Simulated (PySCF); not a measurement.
**BHLYP/def2-TZVP (core potential) run of PbO (SMILES [O][Pb])**

What is the vertical ionisation energy of PbO at BHLYP/def2-TZVP (core potential)? 

The calculation is run with PySCF 2.14.0.

1 further run of the same task is left out (set aside as unsound or not needed). Runs told in other sessions of the task aren't counted.

## (1) The molecule

PbO has 2 atoms, charge 0, and is taken as a singlet. As SMILES, `[O][Pb]`. The bond length is the measured one.

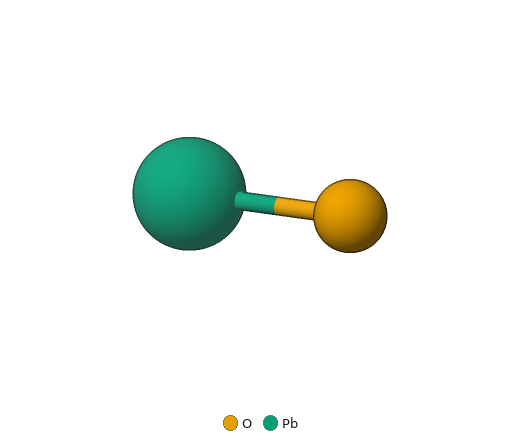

Viewed from a chosen angle; oxygen amber, lead teal.

## (2) A single-point energy at BHLYP/def2-TZVP (core potential)

Contents of run.py:

```python
from pyscf import gto, dft

molecule = gto.M(
    atom='''
O      0.000000     0.000000     0.000000
Pb     0.000000     0.000000     3.631700
''',
    unit='bohr',
    ecp={'Pb': 'def2-svp'},
    basis='def2-tzvp',
    max_memory=1860,
    spin=0,
    verbose=4,
)

mf = dft.RKS(molecule)
mf.xc = 'bhandhlyp'
mf.conv_tol = 1e-10
mf.grids.level = 5
mf.kernel()
if not mf.converged:
    mf = mf.newton().run(mf.mo_coeff, mf.mo_occ)

energy = mf.e_tot
print('Final energy', energy)
```

Run with:

```
$ OMP_NUM_THREADS=1 python run.py
```

Output:

```text
PySCF version 2.14.0

[INPUT] num. atoms = 2
[INPUT] num. electrons = 30
[INPUT] charge = 0
[INPUT] spin (= nelec alpha-beta = 2S) = 0
[INPUT] symmetry False subgroup None
[INPUT] Mole.unit = bohr
[INPUT] Symbol           X                Y                Z      unit          X                Y                Z       unit  Magmom
[INPUT]  1 O      0.000000000000   0.000000000000   0.000000000000 AA    0.000000000000   0.000000000000   0.000000000000 Bohr   0.0
[INPUT]  2 Pb     0.000000000000   0.000000000000   1.921812876898 AA    0.000000000000   0.000000000000   3.631700000000 Bohr   0.0

nuclear repulsion = 48.4621527108517
number of shells = 27
number of NR pGTOs = 137
number of NR cGTOs = 81
basis = def2-tzvp
ecp = {'Pb': 'def2-svp'}

******** <class 'pyscf.dft.rks.RKS'> ********
method = RKS
initial guess = minao
damping factor = 0
level_shift factor = 0
DIIS = <class 'pyscf.scf.diis.CDIIS'>
diis_start_cycle = 1
diis_space = 8
diis_damp = 0
SCF conv_tol = 1e-10
SCF conv_tol_grad = None
SCF max_cycles = 50
direct_scf = True
direct_scf_tol = 1e-13
XC library pyscf.dft.libxc version 7.0.0
    S. Lehtola, C. Steigemann, M. J.T. Oliveira, and M. A.L. Marques.,  SoftwareX 7, 1–5 (2018)
XC functionals = bhandhlyp
    Defined through Gaussian implementation.
radial grids:
    Treutler-Ahlrichs [JCP 102, 346 (1995); DOI:10.1063/1.469408] (M4) radial grids

becke partition: Becke, JCP 88, 2547 (1988); DOI:10.1063/1.454033
pruning grids: <function nwchem_prune>
grids dens level: 5
symmetrized grids: False
atomic radii adjust function: <function treutler_atomic_radii_adjust>
small_rho_cutoff = 0
Set gradient conv threshold to 1e-05
Initial guess from minao.
tot grids = 92032
init E= -235.600084475333
  HOMO = -0.791080744022912  LUMO = -0.561257557367609  gap/eV = 6.25381
cycle= 1 E= -267.427171698823  delta_E= -31.8  |g|= 1.65  |ddm|= 10.3
  HOMO = -0.0818877924686887  LUMO = 0.0431084562679351  gap/eV = 3.40132
cycle= 2 E= -266.212970368396  delta_E= 1.21  |g|= 2.74  |ddm|= 4.44
  HOMO = -0.344024030822663  LUMO = -0.0474938044444571  gap/eV = 8.06900
cycle= 3 E= -267.615816474017  delta_E= -1.4  |g|= 1.26  |ddm|= 2.11
  HOMO = -0.309281244422838  LUMO = -0.0642948056235341  gap/eV = 6.66642
cycle= 4 E= -267.93646400214  delta_E= -0.321  |g|= 0.0906  |ddm|= 0.858
  HOMO = -0.303567959672674  LUMO = -0.0600919771604603  gap/eV = 6.62532
cycle= 5 E= -267.938477616577  delta_E= -0.00201  |g|= 0.0596  |ddm|= 0.178
  HOMO = -0.305901203144932  LUMO = -0.0578268408039629  gap/eV = 6.75045
cycle= 6 E= -267.938979596234  delta_E= -0.000502  |g|= 0.0281  |ddm|= 0.0381
  HOMO = -0.308097899427442  LUMO = -0.0578562344258637  gap/eV = 6.80942
cycle= 7 E= -267.939149885615  delta_E= -0.00017  |g|= 0.00567  |ddm|= 0.0159
  HOMO = -0.308808217180908  LUMO = -0.0582180114272823  gap/eV = 6.81891
cycle= 8 E= -267.939157452228  delta_E= -7.57e-06  |g|= 0.000304  |ddm|= 0.00387
  HOMO = -0.308750377311701  LUMO = -0.0582056678390686  gap/eV = 6.81767
cycle= 9 E= -267.939157504482  delta_E= -5.23e-08  |g|= 0.000345  |ddm|= 0.000658
  HOMO = -0.308701326382182  LUMO = -0.0582048205047936  gap/eV = 6.81636
cycle= 10 E= -267.939157537438  delta_E= -3.3e-08  |g|= 0.000105  |ddm|= 0.000385
  HOMO = -0.308683493958752  LUMO = -0.0582036341599425  gap/eV = 6.81590
cycle= 11 E= -267.939157540944  delta_E= -3.51e-09  |g|= 6.51e-06  |ddm|= 0.000153
  HOMO = -0.308681609065251  LUMO = -0.0582037643957102  gap/eV = 6.81585
cycle= 12 E= -267.939157540978  delta_E= -3.39e-11  |g|= 1.95e-06  |ddm|= 2.12e-05
  HOMO = -0.30868194727008  LUMO = -0.0582037612111574  gap/eV = 6.81586
Extra cycle  E= -267.939157540974  delta_E= 4.09e-12  |g|= 4.97e-06  |ddm|= 4.73e-06
converged SCF energy = -267.939157540974
Final energy -267.93915754097407
```

Wall time 7.8 s (1 thread of Arm Neoverse V1, shared host); peak memory 0.37 GiB.

## (3) The doublet cation at the same level

Contents of run.py:

```python
from pyscf import gto, dft

mol = gto.Mole()
mol.atom = 'O 0.000000 0.000000 0.000000; Pb 0.000000 0.000000 1.921813'
mol.basis = 'def2-tzvp'
mol.ecp = {'Pb': 'def2-svp'}
mol.charge = 1
mol.verbose = 3
mol.max_memory = 1860
mol.spin = 1
mol.build()

myscf = dft.UKS(mol, xc='bhandhlyp')
myscf.conv_tol = 1e-10
myscf.grids.level = 5
myscf.kernel()
if not myscf.converged:
    myscf = myscf.newton().run(myscf.mo_coeff, myscf.mo_occ)

energy = myscf.e_tot
print(f'total energy: {energy:.8f} hartree')
```

Run with:

```
$ OMP_NUM_THREADS=1 python run.py
```

Output:

```text
WARN: HOMO -0.791080703341668 >= LUMO -0.791080703341667

converged SCF energy = -267.625228811455  <S^2> = 0.75655593  2S+1 = 2.0065452
total energy: -267.62522881 hartree
```

It took 11 s on 1 thread of Arm Neoverse V1, shared host; peak memory 0.38 GiB.

## (4) Outcome

Level: BHLYP/def2-TZVP (core potential).

| quantity | value |
| --- | --- |
| singlet PbO: total energy | -267.93916 Eh |
| singlet PbO: dipole moment | 5.26 D |
| singlet PbO: HOMO energy | -8.40 eV |
| singlet PbO: LUMO energy | -1.58 eV |
| singlet PbO: HOMO–LUMO gap | 6.82 eV |
| doublet cation: total energy | -267.62523 Eh |
| doublet cation: HOMO energy (highest over α and β) | -15.98 eV |
| doublet cation: LUMO energy (lowest over α and β) | -9.71 eV |
| doublet cation: ⟨S²⟩ | 0.757 |
| vertical ionisation energy (to the doublet cation) | 8.542 eV |

Removing an electron at fixed nuclei costs 8.54 eV (824 kJ/mol). The negative HOMO energy of the first species, 8.40 eV, lies 0.14 eV below that difference.
